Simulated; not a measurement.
# Cs on the Sr site in SrO: how the atoms around it move

Cs on the Sr site in SrO, a crystal with space group Fm3̄m: charge state +1, in a supercell of 54 atoms. The atoms were relaxed with r²SCAN.

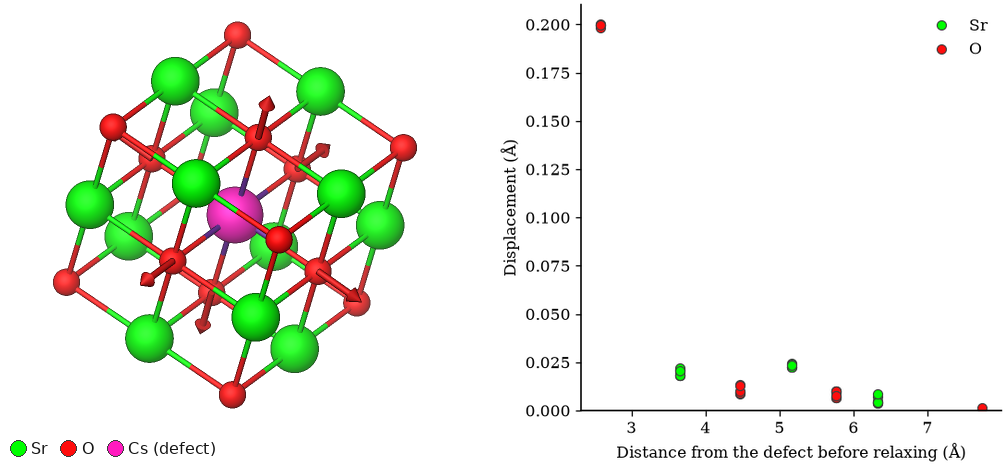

Left: the surroundings of the defect before relaxing, with arrows 7 times as long as the displacements. Right: how far each other atom moves.

The nearest neighbours of the Cs atom are six O. Their distance from it grows from 2.58 to 2.78 Å on average. The largest displacement of another atom is 0.20 Å; beyond 5.5 Å, half the shortest distance between a defect and its periodic image, no atom moves by more than 0.02 Å.

Run time: 2.7 min on 4 threads of Arm Neoverse V2, shared host (relaxation of atoms, r2SCAN, CsSr26O27, 54 atoms, charge +1, k-mesh 1×1×1, cutoff 500 eV).
